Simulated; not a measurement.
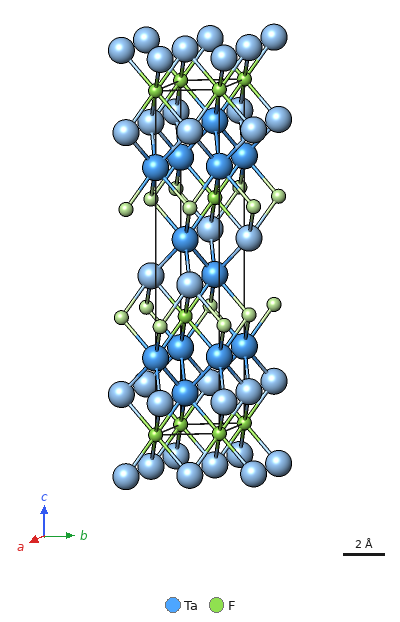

The input geometry (ball-and-stick view of the cell 3 times as large as that of the calculation, set on its symmetry axes, seen slightly off an axis; neighbours outside the cell are drawn fainter).

**Ta2F: single-point calculation**

The run: single-point calculation of Ta2F (R-3m, 3 atoms in the cell). Method and program: DFT PBE, scalar-relativistic, plane waves, PAW, spin-polarised.

The structure was made by a generator, so it may or may not be a known phase.

**Input**
```yaml
crystal:
  lattice:
    - [1.5746129234, 0.9091031952, 5.7066200855]
    - [-1.5746129234, 0.9091031952, 5.7066200855]
    - [0.0, -1.8182063904, 5.7066200855]
  atoms:
    - { symbol: Ta, position: [0.7767610102, 0.7767610102, 0.7767610102], spin: 1.0 }
    - { symbol: Ta, position: [0.2232389898, 0.2232389898, 0.2232389898], spin: 1.0 }
    - { symbol: F, position: [0.0, 0.0, 0.0] }
basis:
  ecutwfc: 420
kpoints:
  mp_grid: { grid: [6, 6, 6] }
hamiltonian:
  xc: pbe
scf:
  occupations: { method: gaussian, width: 0.1 }
  lower_state_search: "off"
output:
  forces: true
  stress: true
  eigenvalues: true
  populations: true
magnetization:
  spin_polarized: true
```

Hardware: 1 thread of Intel Xeon (Sapphire Rapids), 32 GiB of memory available, shared host.

Launched with:
```bash
dft run input.yaml --threads 1 --pin off --max-ram 2560MiB --backend cpu --events-out ev --progress --plain --runs-dir out
```

**What the program printed**
```
basis.fft_grid_basis auto: the FFT boxes are laid along the combinations [[1, 0, -1], [0, 1, -1], [0, 0, 1]] of the cell's own vectors, 3.149, 3.149 and 5.989 Å long. The dense box has 24×24×45 points. Along the cell's own vectors, as sized, it would have 45×45×45, 3.52 times as many. Of the 12 symmetry operations that the crystal satisfies within crystal.symmetry.tolerance (time reversal apart; of a slab, those that keep its plane) the dense box along the cell's own vectors carries 12, and the one as laid loses 8 of those. basis.fft_grid_basis: typed keeps the cell's own vectors: state it where this run's energies or levels are differenced outside the engine with another run's, or held beside a run that keeps those vectors.
Engine: dft, x86_64-unknown-linux-gnu
Pseudopotentials: kind: paw
Pseudopotential: Ta, paw, valence charge 13, recommended cutoff 420 eV (normal), Ta.paw
Pseudopotential: F, paw, valence charge 7, recommended cutoff 420 eV (normal), F.paw
Functional definition: PBE
  parameter kappa = 0.804
  parameter beta = 0.06672455060314922
  exchange = pbe_x(kappa = kappa, mu = beta*pi^2/3)
  correlation = pbe_c(beta = beta)
Crystal: 3 atoms, lattice volume = 49.014 Å³
Basis set: ecut = 420 eV, 961 PW (Γ), FFT grids on a1−a3, a2−a3, a3, exchange–correlation on 48×48×90 points (8 copies of the dense FFT grid, shifted against one another)
Bands: 22, of which v1, the nominal top of the filled ones, is band 17 counted from 1 (16 counted from 0)
Symmetry: 12 space group operations
Space group: R-3m (ITA 166), of the structure as read, at distance tolerance 3.7e-5 Å
Magnetic group: BNS 166.97 (UNI 1327), of the structure as read, at distance tolerance 3.7e-5 Å
k-points: 32 of 216
Non-local potential: Ta, projectors of the file, l = 0: 3, l = 1: 2, l = 2: 2, l = 3: 1
Non-local potential: F, projectors of the file, l = 0: 2, l = 1: 2, l = 2: 1
PAW form: soft (Blöchl's): semilocal exchange-correlation on the pseudo side does not see the compensation charge
PAW one-centre angular grid: Ta, 590 points (default); XC on 64 Gauss nodes
PAW one-centre angular grid: F, 110 points (default); XC on 64 Gauss nodes
Initial density: superposition of atomic densities (chi_scale 0.1, normalization cell, long waves kept (reshape's long-wave potential 0.82 eV rms))
Starting moments: Σ|m| = 2 μB on 2 of 3 sites
Initial wavefunctions: pseudopotential atomic-orbital guess
Functional: x = pbe(κ = 0.804, μ = 0.2195149727645171), c = pbe(β = 0.06672455060314922)
SCF iter   1: F=—  HF=-20723.317880 eV  |F-HF|=—  |Δ(HF+E_count)|=         —  Δρ=3.46e-1 (↑3.31e-1 ↓3.46e-1)  dr2=4.74e2  dr2_m=5.79e-1  M=0.288 μB ∫|m|=0.310 μB  β_m=0.30  ethr=3.10e-3  ⟨swp⟩=6.8  Hψ=7387  notcnv=0
preconditioner: auto → Kerker (q_TF=auto, 2.554 Å⁻¹)  [metal: Δε(μ)=0.009 eV  Ē_g=7.774 eV  σ=0.100 eV  W_gap=0.05  n_scr=16 (ndim 8)  ℏωp=21.9 eV  f_vac=0.000  D(μ)=1.70/eV (n_scr^D=16)]
spin=Collinear: Kerker preconditioning applied to the charge; magnetization (m = ρ↑ − ρ↓) channel mixes plain (no charge-response kernel on spin).
SCF iter   2: F=—  HF=-20679.204359 eV  |F-HF|=—  |Δ(HF+E_count)|=    4.41e1  Δρ=8.63e-2 (↑8.41e-2 ↓8.63e-2)  dr2=2.42e1  dr2_m=2.97e-1  M=0.276 μB ∫|m|=0.294 μB  β_m=0.30  ethr=3.10e-3  ⟨swp⟩=5.4  Hψ=4652  notcnv=0  defer=45
SCF iter   3: F=—  HF=-20676.811214 eV  |F-HF|=—  |Δ(HF+E_count)|=    2.39e0  Δρ=5.20e-2 (↑4.83e-2 ↓5.20e-2)  dr2=1.74e1  dr2_m=1.60e-1  M=0.192 μB ∫|m|=0.215 μB  β_m=0.30  ethr=3.10e-3  ⟨swp⟩=2.9  Hψ=2915  notcnv=0  defer=44
SCF iter   4: F=—  HF=-20672.747702 eV  |F-HF|=—  |Δ(HF+E_count)|=    4.06e0  Δρ=4.38e-2 (↑4.05e-2 ↓4.38e-2)  dr2=6.09e0  dr2_m=6.63e-2  M=0.290 μB ∫|m|=0.300 μB  β_m=0.30  ethr=3.10e-3  ⟨swp⟩=4.2  Hψ=3786  notcnv=0  defer=44
SCF iter   5: F=—  HF=-20671.772030 eV  |F-HF|=—  |Δ(HF+E_count)|=   9.76e-1  Δρ=2.28e-2 (↑2.03e-2 ↓2.28e-2)  dr2=1.53e0  dr2_m=3.56e-2  M=0.258 μB ∫|m|=0.265 μB  β_m=0.30  ethr=3.10e-3  ⟨swp⟩=3.5  Hψ=2824  notcnv=0  defer=45
SCF iter   6: F=—  HF=-20671.460504 eV  |F-HF|=—  |Δ(HF+E_count)|=   3.12e-1  Δρ=1.48e-2 (↑1.46e-2 ↓1.48e-2)  dr2=3.65e-1  dr2_m=2.12e-2  M=0.198 μB ∫|m|=0.206 μB  β_m=0.30  ethr=3.10e-3  ⟨swp⟩=3.6  Hψ=2734  notcnv=0  defer=43
Mixer restart at iter 6: flushing history
spin-set hold released at iteration 6 (site moments contracting): the magnetisation degrees of freedom join the quasi-Newton model from the next iteration; the mixer history was flushed
SCF iter   7: F=—  HF=-20671.430261 eV  |F-HF|=—  |Δ(HF+E_count)|=   3.02e-2  Δρ=1.09e-2 (↑1.05e-2 ↓1.09e-2)  dr2=2.11e-1  dr2_m=1.17e-2  M=0.175 μB ∫|m|=0.181 μB  β_m=0.65  ethr=1.11e-3  ⟨swp⟩=1.9  Hψ=2046  notcnv=0  defer=40
SCF iter   8: F=—  HF=-20671.399148 eV  |F-HF|=—  |Δ(HF+E_count)|=   3.11e-2  Δρ=3.69e-3 (↑3.63e-3 ↓3.69e-3)  dr2=3.16e-2  dr2_m=1.95e-4  M=0.104 μB ∫|m|=0.105 μB  β_m=0.64  ethr=6.40e-4  ⟨swp⟩=2.4  Hψ=2053  notcnv=0  defer=41
SCF iter   9: F=—  HF=-20671.396130 eV  |F-HF|=—  |Δ(HF+E_count)|=   3.02e-3  Δρ=1.53e-3 (↑1.25e-3 ↓1.53e-3)  dr2=1.43e-2  dr2_m=7.24e-5  M=0.076 μB ∫|m|=0.078 μB  β_m=0.82  ethr=9.58e-5  ⟨swp⟩=2.0  Hψ=1695  notcnv=0  defer=41
SCF iter  10: F=—  HF=-20671.394691 eV  |F-HF|=—  |Δ(HF+E_count)|=   1.44e-3  Δρ=3.71e-4 (↑3.71e-4 ↓2.68e-4)  dr2=2.96e-4  dr2_m=1.68e-5  M=0.039 μB ∫|m|=0.042 μB  β_m=0.89  ethr=4.34e-5  ⟨swp⟩=2.0  Hψ=1652  notcnv=0  defer=41
SCF iter  11: F=—  HF=-20671.394685 eV  |F-HF|=—  |Δ(HF+E_count)|=   5.10e-6  Δρ=1.51e-4 (↑1.51e-4 ↓1.49e-4)  dr2=1.48e-5  dr2_m=8.55e-6  M=0.028 μB ∫|m|=0.030 μB  β_m=0.94  ethr=8.98e-7  ⟨swp⟩=2.5  Hψ=2647  notcnv=0  defer=43
SCF iter  12: F=—  HF=-20671.394708 eV  |F-HF|=—  |Δ(HF+E_count)|=   2.22e-5  Δρ=1.07e-4 (↑1.07e-4 ↓9.91e-5)  dr2=3.34e-7  dr2_m=4.71e-6  M=0.021 μB ∫|m|=0.022 μB  β_m=0.97  ethr=4.48e-8  ⟨swp⟩=2.2  Hψ=2324  notcnv=0  defer=43
SCF iter  13: F=—  HF=-20671.394728 eV  |F-HF|=—  |Δ(HF+E_count)|=   1.99e-5  Δρ=5.83e-5 (↑5.12e-5 ↓5.83e-5)  dr2=2.82e-7  dr2_m=1.30e-6  M=0.011 μB ∫|m|=0.012 μB  β_m=0.99  ethr=3.03e-10  ⟨swp⟩=11.6  Hψ=8824  notcnv=0
iter 14 did not close the SCF: its close was put off for a magnetic moment that had not settled (scf_convergence_deferred on its scf_iter line)
SCF iter  14: F=-20671.394735 eV  HF=-20671.394735 eV  |F-HF|=9.74e-8  |Δ(HF+E_count)|=   7.03e-6  Δρ=1.15e-5 (↑1.07e-5 ↓1.15e-5)  dr2=8.45e-8  dr2_m=3.15e-8  M=0.002 μB ∫|m|=0.002 μB  β_m=0.99  ethr=3.03e-10  ⟨swp⟩=4.4  Hψ=6758  notcnv=0
iter 15 did not close the SCF: its close was put off for a magnetic moment that had not settled (scf_convergence_deferred on its scf_iter line)
SCF iter  15: F=-20671.394735 eV  HF=-20671.394735 eV  |F-HF|=3.39e-9  |Δ(HF+E_count)|=   2.33e-7  Δρ=1.88e-6 (↑1.88e-6 ↓1.60e-6)  dr2=5.00e-9  dr2_m=3.05e-10  M=-0.000 μB ∫|m|=0.000 μB  β_m=1.00  ethr=2.56e-10  ⟨swp⟩=2.6  Hψ=4738  notcnv=0
SCF iter  16: F=-20671.394735 eV  HF=-20671.394735 eV  |F-HF|=1.46e-11  |Δ(HF+E_count)|=   5.34e-9  Δρ=3.52e-7 (↑3.52e-7 ↓3.38e-7)  dr2=1.88e-10  dr2_m=6.45e-12  M=-0.000 μB ∫|m|=0.000 μB  ethr=1.51e-11  ⟨swp⟩=1.3  Hψ=3829  notcnv=0
WARN: the starting moments were not kept: the SCF closed with an absolute magnetisation of 1.7e-5 μB, where they sum to 2 μB in size (2 sites). That is at most 0.1 of that sum. Measured as dr2_m measures the in/out step, that magnetisation stands 4.1e-11 eV from none, at or under the dr2_threshold of 1.0e-7 eV: it is no larger than a step whose dr2_m would equal this threshold. The system may hold no moment; this SCF shows only that its start led to no more than that. To try another start: raise the starting moments (crystal.atoms[].spin, magnetization.per_species, magnetization.initial_magnetization, or on a non-collinear deck that types none of these the spinor_matrix: blocks that start its atoms; where the total moment is fixed, keep their sum and leave initial_magnetization as it is; typed ones take the place of any that the run laid by itself, positive ones on a crystal's lanthanoids without a Hubbard term where scf.initial_density.shell_occupations: [] is typed) or, if the notice of its spin-set hold's release reads "site moments contracting" or "site moments show no strong build", lengthen the hold (scf.mixing.spin_hold: { on: { confirm: 4 } }). Each may lead to a state that holds a moment. A second SCF, from the converged charge density, with the starting moments and any scf.initial_density.shell_occupations laid on it anew, would have followed, and was not run: the deck does not ask for one (magnetization.retry_lost_moments is false, the default). To let it run, set magnetization.retry_lost_moments: true and run the deck again, where that key's refused combinations let it; where memory then withholds it, that run's warning says so.
SCF 1 converged in 16 iterations: F = -20671.394735 eV  dr2 = 1.88e-10
  greatest PAW one-centre occupation: 0.999 electrons in one spin orbital (limit 2), on the Ta atom at site 1 (counted from 0), in its partial waves of l = 0
```

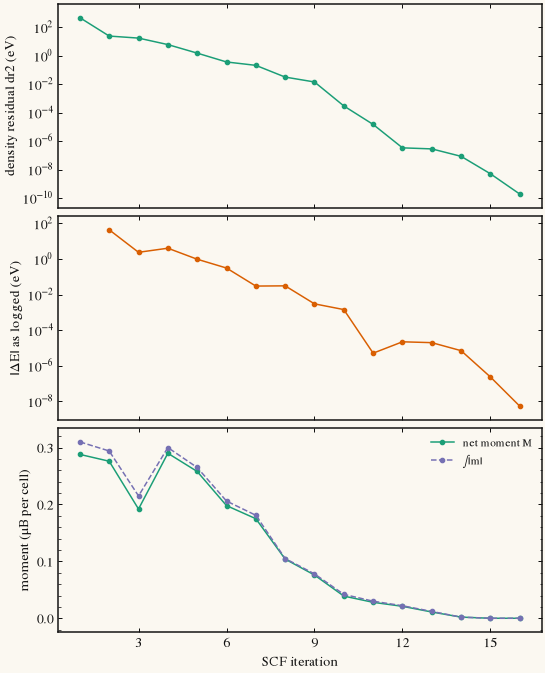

Convergence of the self-consistent field: density residual dr2, size of the energy change and magnetic moment against the SCF iteration. The residual falls at every step. The net moment goes from 0.3 to 0.0 μB per cell, and ∫|m| falls to zero.

```
SCF converged after 16 iterations
Magnetization: -0.0000 μB (16.5000 up, 16.5000 down)
Absolute magnetization: 0.0000 μB (∫|ρ↑−ρ↓|, with the PAW one-centre terms)
Spin contamination: 0.0000 ħ² per cell (⟨S²⟩ above its minimum at these occupations)
Per-site moments (μB) at R_I (Å): [(-4.509151976802584e-6, 1.0802732113161946), (-4.509151976969543e-6, 1.0802732113161941), (5.398263960844422e-8, 1.0802732113161941)]
Free energy (F): -20671.394735 eV
Harris-Foulkes:  -20671.394735 eV  (|F-HF|=1.46e-11)
Internal energy: -20671.378424 eV  (E = F + TS)
E sigma→0 (E₀):  -20671.386579 eV
Entropy (-TS):   -0.016311 eV (-5.437 meV/atom)
Fermi energy:    15.364085 eV
--- Per-component energies (eV) ---
  E_band       = -287.268120
  E_kinetic    = 936.658886
  E_local      = -1825.046259  (includes V_loc(G=0)·N_el)
  E_nonlocal   = 104.494549
  E_hartree    = 647.959332
  E_xc         = -515.212140
  E_vxc        = -508.380347  (∫ρ·V_xc dr)
  E_paw        = -16993.213800  (= ΣΔE_a)
  E_vpaw       = -290.915744  (= ΣTr[D̂ρ^β])
  E_aug_tail   = 0.002345  (compensation charges beyond the density's cutoff)
  E_ewald      = -3027.021339
  E_smearing   = -0.016311  (= −TS)
  E_closure    = 0.000000  (closes the sum)
  Σ components = -20671.394735   (vs F -20671.394735, Δ=0.00e0)
--- Forces (eV/Å), atoms counted from 1 ---
  atom   1  Ta     0.00000000    -0.00000000    -0.00357992
  atom   2  Ta     0.00000000     0.00000000     0.00357992
  atom   3  F     -0.00000000     0.00000000    -0.00000000
  max |Σ_I F_I| component: 4.34e-19 eV/Å
--- Stress (GPa, compression-positive) ---
        0.014938       0.000000       0.000000
        0.000000       0.014938      -0.000000
        0.000000      -0.000000       0.368526
  P = ⅓ Tr σ = 0.1328 GPa (1.328 kbar)
--- Band table (eV; the first three rows and the last of 64) ---
  k-point 0 ↑: bands = ["-52.4596", "-52.2807", "-19.5809", "-18.8087", "-18.8087", "-18.5169", "-18.4890", "-18.4890", "-9.9847", "7.3960", "8.8313", "9.0855", "9.0855", "11.7767", "14.9671", "14.9671", "15.1827", "15.1827", "16.2159", "18.3493", "18.3493", "19.1006"]
  k-point 1 ↑: bands = ["-52.4418", "-52.2839", "-19.5450", "-19.0145", "-18.8606", "-18.5834", "-18.4943", "-18.4627", "-9.9374", "7.5267", "8.3787", "9.0151", "9.9991", "12.3393", "14.1900", "14.4886", "15.1912", "15.9454", "16.9965", "17.1002", "18.2517", "18.3732"]
  k-point 2 ↑: bands = ["-52.4000", "-52.2967", "-19.5030", "-19.3228", "-18.9555", "-18.6940", "-18.5124", "-18.4912", "-9.8473", "7.6993", "7.7954", "8.8762", "11.3645", "12.7735", "13.3166", "14.9542", "15.3439", "16.2733", "17.5228", "17.8277", "18.6053", "19.3711"]
  k-point 31 ↓: bands = ["-52.4593", "-52.2809", "-19.5536", "-18.8083", "-18.8083", "-18.5524", "-18.4895", "-18.4895", "-9.9652", "6.7054", "9.1108", "9.1108", "10.7437", "10.9420", "14.9393", "14.9393", "15.0759", "15.0759", "15.1983", "17.6034", "18.7747", "18.7747"]
--- Löwdin populations: 3 sites ---
  site symbol       q [e]    m [muB]
     0     Ta     12.6552    -0.0000
     1     Ta     12.6552    -0.0000
     2      F      7.5209    -0.0000
  spilling = 0.005112 (of n_electrons = 33.000000)
```

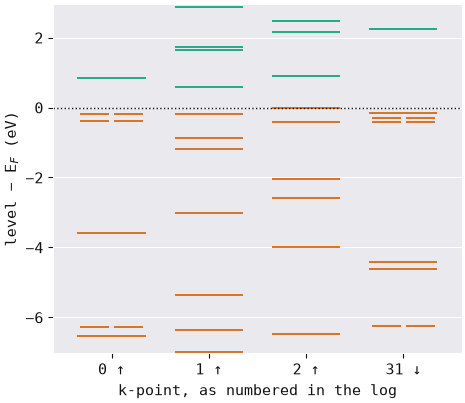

Kohn–Sham levels near the Fermi level (dotted) at the few k-points that the log prints; levels within 0.02 eV of each other stand side by side. The system is metallic on the full mesh.

**Results in brief**

| quantity | value |
| --- | --- |
| outcome | converged |
| space group (tolerance 0.01 Å) | R-3m (166) |
| electrons treated | 33 |
| free energy | −20671.3947 eV |
| Fermi energy | 15.364 eV |
| gap on the k-point mesh | none (metallic) |
| net moment of the cell | 0.00 μB |
| integrated absolute moment | 0.00 μB |
| pressure | 0.13 GPa |
| largest force (length of the vector) | 0.004 eV/Å |
| wall time | 6.1 s |
| peak memory | 0.41 GiB |

**Remarks**

Warnings of the run: some starting moments were not kept. Spin–orbit coupling is left out, which matters for Ta.
